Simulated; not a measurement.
# SiO2 (P3_221): O_i (8-fold void), q = 0, part 2 of 2

Aim: the structure, spin and electronic states of O_i (8-fold void) in SiO2 (P3_221) with charge 0. The model is a cell of 72 host atoms with 1 O put in.

Plane-wave PAW DFT, PBEsol; relaxation and single points of a defect supercell.

So far: Set-up; Relaxation, PBEsol.

### Step 2. Relaxation, PBEsol (continued)

Level of this step: plane-wave PAW DFT, PBEsol; relaxation of all atoms of a defect supercell; PAW set soft_1.

The steps of the relaxation:

```
step  energy less that of the first step (eV)  largest force component (eV/Å)
   1                                   0.0000                          3.2615
   2                                  -1.7303                          2.1605
   3                                  -2.9602                          0.9491
   4                                  -3.2623                          0.9610
   5                                  -3.7766                          1.6786
   6                                  -4.2065                          0.8076
   7                                  -4.1915                          1.3711
   8                                  -4.3637                          0.8035
   9                                  -4.5341                          1.0232
  10                                  -4.7622                          0.8443
  11                                  -4.8369                          1.9599
  12                                  -5.1612                          0.6159
  13                                  -5.3464                          0.6192
  14                                  -5.3935                          0.7661
  15                                  -5.5134                          1.4819
  16                                  -5.5585                          0.5266
  17                                  -5.5881                          0.1794
  18                                  -5.5957                          0.0799
  19                                  -5.5971                          0.0544
  20                                  -5.5973                          0.0199
  21                                  -5.5973                          0.0199
```

Relaxation step 7 was tried and not accepted.

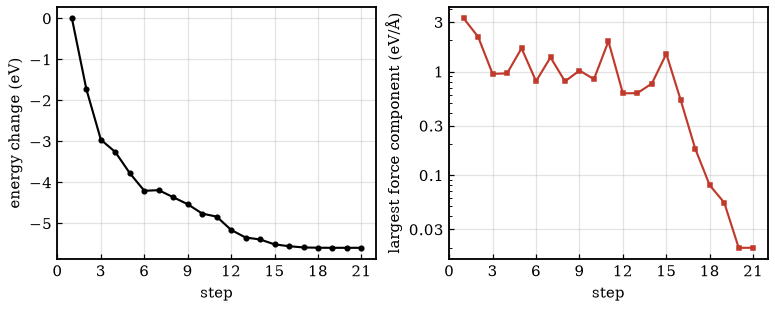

Energy and largest force along the relaxation.

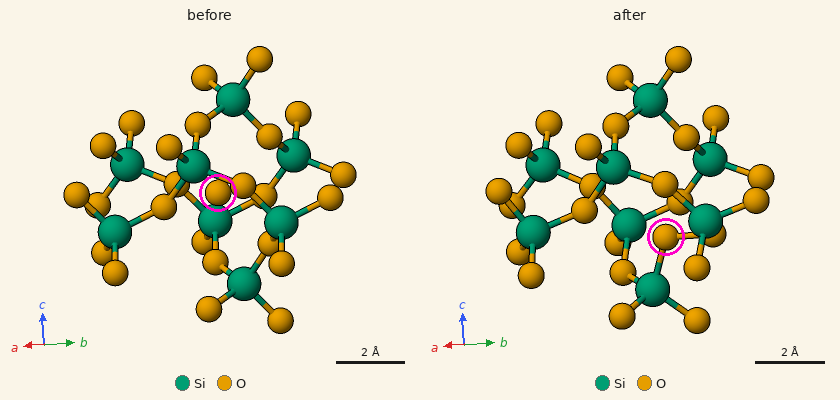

Before and after: the atoms that start within 5 Å of the centre. O73, which moves most, is ringed if it is among them.

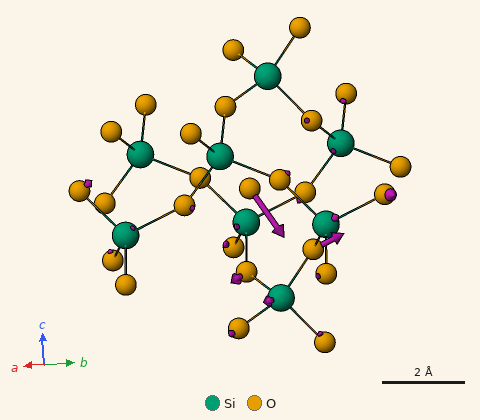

Displacements in the relaxation from the typed sites near the centre, scaled, the mean shift taken out; the longest in the cell stands for 1.53 Å.

The atoms that moved most (Å, from the sites as typed, ahead of the random displacement, the mean shift of all atoms taken out):

```
atom      dx      dy      dz  length
 O73  -0.194   0.842  -1.268   1.535
  O4  -0.417   0.566   0.314   0.770
 O25   0.271   0.428  -0.014   0.507
 O45  -0.036  -0.416  -0.206   0.465
 Si1  -0.013  -0.363  -0.060   0.368
 O35  -0.018   0.227   0.224   0.320
 O23  -0.033   0.227   0.157   0.279
Si29   0.048   0.235   0.099   0.260
```

The largest force component ends at 0.0199 eV/Å, within the tolerance of 0.02 eV/Å. The energy fell by 5.60 eV, counted from the randomly displaced start.

Neighbours of O73 at the end:

```
atom  distance (Å)
  O4         1.449
 Si1         1.663
Si21         2.410
 O45         2.445
  O6         2.674
 O44         2.746
  O5         2.800
  O7         2.826
```

Among the bonds that opened: Si1–O4 1.62 to 2.59 Å.

Among the atoms that came to bonding distance: Si1–O73 1.66 Å (from 2.79); O4–O73 1.45 Å (from 2.28).

### Step 3. Single point

The relaxed structure is kept and the sampling changed to a 2×2×2 shifted mesh. This run also reports how far each state near the gap is spread.

The sampling is now a 2×2×2 shifted mesh.

Input file q0.point/input.yaml:

```yaml
crystal:
  checkpoint: "../q0.relax_smeared.run"
  host: checkpoint
basis:
  ecutwfc: 420
  xc_grid: 2
hamiltonian:
  xc: pbesol
  pseudopotentials: { kind: paw, paw: { folder: soft_1 }, xc_functional: pbe }
kpoints:
  mp_grid: { grid: [2, 2, 2], shift: [0.5, 0.5, 0.5] }
scf:
  occupations: { method: fermi_dirac, width: 0.01 }
  max_iter: 80
output:
  forces: true
  eigenvalues: true
  charged_corrections:
    epsilon: [2.49, 2.49, 2.52]
    static_epsilon: [4.63, 4.63, 4.85]
    defect_position: [1.0, 0.173757, 0.416667]
  eigenstates: { localisation: true }
  populations: true
  band_densities: [{ bands: [v1, v1] }, { bands: [c1, c1] }]
  write_density: true
  write_potential: true
  volumetric_format: npy
checkpoint:
  read: "../q0.relax_smeared.run"
  write: "../q0.point.run"
  compress: false
  write_wavefunctions: false
  write_every: 100000
```

The run is started by

```
> dft run input.yaml --threads 4 --pin off --max-ram 7536MiB --backend cpu --events-out ev --progress --plain --runs-dir out
```

Numbers of over 12 decimals in the logs are rounded to 6 here.

Log:

```text
[...]
crystal.checkpoint: the structure is that of <dir>, a `relax` run, at its step 21: its result, under pbesol at a charge of 0 e; 73 atoms read, 0 with a starting moment; crystal.structure_sha256 for this input is
[...]
Crystal: 73 atoms, lattice volume = 923.038 Å³
Basis set: ecut = 420 eV, 18049 PW (Γ), exchange–correlation on 144×144×150 points (8 copies of the dense FFT grid, shifted against one another)
Bands: 268, of which v1, the nominal top of the filled ones, is band 195 counted from 1 (194 counted from 0)
Symmetry: 1 space group operations
[...]
k-points: 4 of 8 (time reversal used)
[...]
SCF iter   4: F=-42475.134614 eV  HF=-42475.134614 eV  |F-HF|=1.86e-8  |Δ(HF+E_count)|=   9.82e-8  Δρ=3.14e-6  dr2=8.72e-8  ethr=2.56e-11  ⟨swp⟩=13.0  Hψ=8865  notcnv=0
SCF 1 converged in 4 iterations: F = -42475.134614 eV  dr2 = 8.72e-8
[...]
SCF converged after 4 iterations
Free energy (F): -42475.134614 eV
[...]
Internal energy: -42475.134614 eV  (E = F + TS)
E sigma→0 (E₀):  -42475.134614 eV
Fermi energy:    5.684787 eV
[...]
--- Forces (eV/Å), atoms counted from 1 ---
  atom   1  Si     0.00175029     0.01627962     0.02064588
  atom   2  Si    -0.00302690    -0.00367029    -0.00018093
  [... 1 atom left out ...]
  atom   4  O      0.00214281    -0.00165172     0.00281282
  [... 2 atoms left out ...]
  atom   7  O     -0.00485121     0.00228051     0.00479788
  [... 3 atoms left out ...]
  atom  11  Si    -0.00264465    -0.00697832    -0.00373442
  [... 3 atoms left out ...]
  atom  15  O      0.00407425    -0.00089972    -0.00564161
  [... 23 atoms left out ...]
  atom  39  Si    -0.00018673     0.00203548     0.00087429
  [... 3 atoms left out ...]
  atom  43  O     -0.00132189    -0.00006367     0.00337629
  [... 1 atom left out ...]
  atom  45  O     -0.00157697    -0.00629368     0.00377361
  [... 7 atoms left out ...]
  atom  53  O     -0.00068635    -0.00018847    -0.00060226
  [... 5 atoms left out ...]
  atom  59  O      0.00071402    -0.00051930    -0.00002986
  [... 13 atoms left out ...]
  atom  73  O     -0.00892759     0.00006191    -0.00975102
  max |Σ_I F_I| component: 2.03e-4 eV/Å
--- Band table (eV) ---
[...]
[... further k-points left out ...]
--- Löwdin populations: 73 sites ---
  site symbol       q [e]
     0     Si      2.3036
     1     Si      2.2931
  [... 1 atom left out ...]
     3      O      6.3649
  [... 2 atoms left out ...]
     6      O      6.7371
  [... 3 atoms left out ...]
    10     Si      2.2947
  [... 3 atoms left out ...]
    14      O      6.7406
  [... 23 atoms left out ...]
    38     Si      2.3055
  [... 3 atoms left out ...]
    42      O      6.7356
  [... 1 atom left out ...]
    44      O      6.7320
  [... 7 atoms left out ...]
    52      O      6.7378
  [... 5 atoms left out ...]
    58      O      6.7392
  [... 13 atoms left out ...]
    72      O      6.3888
  spilling = 0.013713 (of n_electrons = 390.000000)
--- Band densities, each state counted as filled ---
  window                                       electrons  max residual (eV)  cut levels
  bands: [v1, v1]                               2.000000             1.2e-9           0
  bands: [c1, c1]                               2.000000             1.5e-4           0
```

Wall time 77 s (4 threads of Arm Neoverse V2, shared host); peak memory 4.3 GiB; 5 min of CPU time.

In the SCF lines HF is the Harris–Foulkes energy and dr2 the Hartree energy of the density residual, in eV; the loop may stop once dr2 is under the threshold and the program's other checks hold. Hψ counts applications of the Hamiltonian.

Under PBEsol at a 2×2×2 shifted mesh the largest force component on this structure is 0.02 eV/Å.

States next to the filling edge at the first k-point, on the run's own zero (eigenstates.tsv). The participation number counts the atoms that a state is spread over, of 73; bands count from 0.

```
spin  band  energy (eV)  occupation  participation  largest share on  share
both   189        2.228        2.00           29.7               O53   0.08
both   190        2.242        2.00           30.8               O24   0.07
both   191        2.270        2.00           36.1               O61   0.06
both   192        2.309        2.00           24.8               O41   0.10
both   193        2.683        2.00            4.0                O4   0.35
both   194        3.246        2.00            3.1                O4   0.42
both   195        8.119        0.00            3.3                O4   0.40
both   196        8.898        0.00           68.8               O44   0.02
both   197        9.562        0.00           65.8               O14   0.02
both   198        9.601        0.00           66.0               O33   0.02
both   199        9.767        0.00           68.7               O43   0.02
```

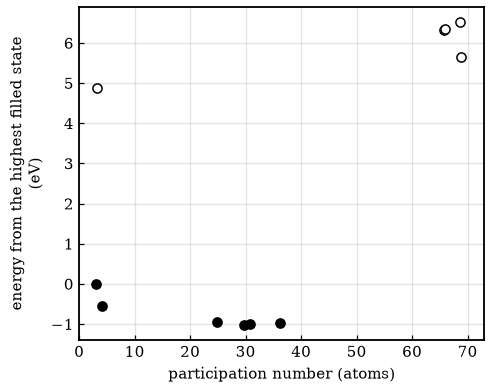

States next to the filling edge at the first k-point: energy against spread. Filled marks are occupied, open marks empty.

Under PBEsol at the first k-point of a 2×2×2 shifted mesh, the highest filled state is spread over 3 of 73 atoms, and the lowest empty one, 4.87 eV above it, is spread over 3 of 73 atoms.

Löwdin populations of the atoms near the centre, and their excess over far atoms of the same element, which can also hold differences between inequivalent host sites (the log counts sites from 0):

```
atom  distance from the centre (Å)  electrons  excess
 O73                          1.54      6.389  -0.352
 O53                          2.27      6.738  -0.003
  O7                          2.27      6.737  -0.004
 O59                          2.32      6.739  -0.001
 O15                          2.38      6.741   0.000
Si11                          2.48      2.295  -0.002
Si39                          2.58      2.306   0.008
  O4                          2.63      6.365  -0.376
```

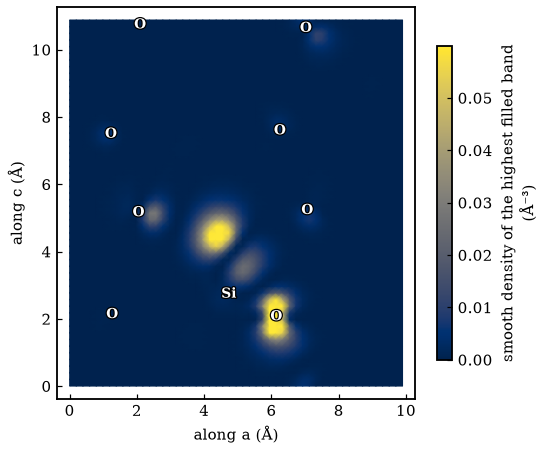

Smooth density of the highest filled band in the ac plane at fractional y = 0.174, through the centre, with atoms of Si and O within 0.45 Å of it.

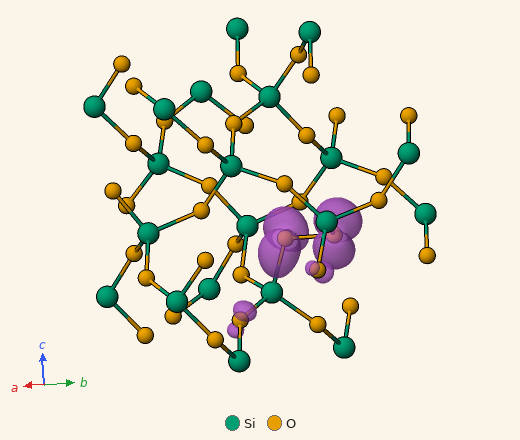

Surface of smooth density of the highest filled band = 0.077 Å⁻³, which holds about 70 % of the integral of its size. Atoms within 5.5 Å of the centre are drawn.

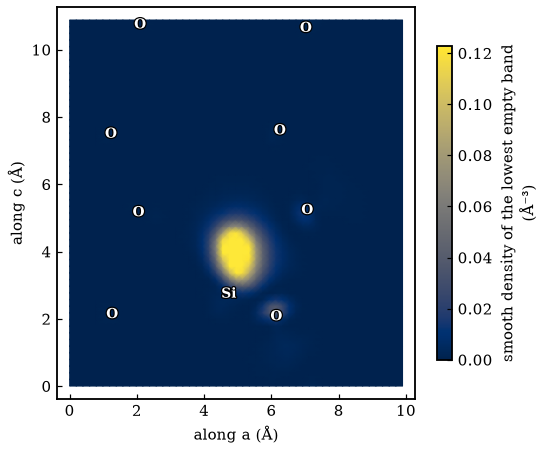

Smooth density of the lowest empty band in the ac plane at fractional y = 0.174, through the centre, with atoms of Si and O within 0.45 Å of it.

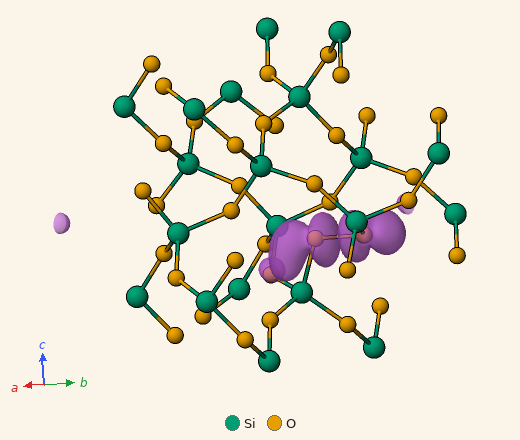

Surface of smooth density of the lowest empty band = 0.067 Å⁻³, which holds about 70 % of the integral of its size. Atoms within 5.5 Å of the centre are drawn.

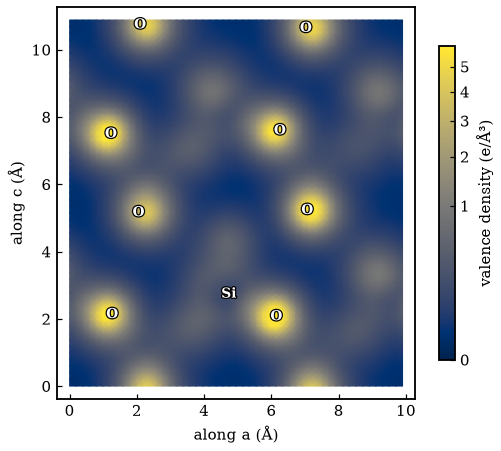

Valence density in the ac plane at fractional y = 0.174, through the centre, with atoms of Si and O within 0.45 Å of it. It is the smooth field of the valence electrons, not physical close to the nuclei. The colour scale is stretched toward low values.

### Step 4. Results

```json
{
  "charge": "0",
  "total moment": "none, the run has no spin polarisation",
  "energy gained in the first finished relaxation of this state as set up": "5.60 eV, from the start as set up",
  "largest displacement from the places given at the start": "1.53 Å",
  "neighbours of O73": "O 1.45, Si 1.66, Si 2.41, O 2.44, O 2.67, O 2.75, O 2.80 Å",
  "highest filled state at the first k-point": "spread over 3 of 73 atoms",
  "lowest empty state at the first k-point": "4.87 eV above it, spread over 3 of 73 atoms"
}
```

**Reading.** At charge 0 the cell relaxes by 5.60 eV from its start (a figure that depends in part on that start) in its first finished relaxation; after the last one (PBEsol) atoms stand up to 1.53 Å from the places given at the start; at the first k-point the highest filled state is spread over 3 of 73 atoms and the lowest empty one lies 4.87 eV above it. The energy fell by 5.597 eV from the randomly displaced start; against the sites as typed, O73 ends farthest off, by 1.53 Å, once the mean shift is taken out. O73 ends 1.54 Å from where it was put, so the defect's name tells the start alone. Fixed occupations did not converge here, and a width of 0.01 eV did. Keep in mind: PBEsol makes the gap too small and tends to spread out bound carriers.

[Logs are printed without paths, hosts, clocks, repeated set-up lines and the standing remarks that a program may print on its own settings, such as how far it seeks lower states.]

[Hosts, paths, dates, database ids (printed as entryN), source tags and the programs' standing remarks are cut or masked in the printed files.]

[A defect's name tells the site on which it was built; relaxed atoms can leave that site.]

[For some hosts the program warned that the k-mesh of the response run may be too coarse for force constants and the static dielectric constant; such warnings are not shown here.]
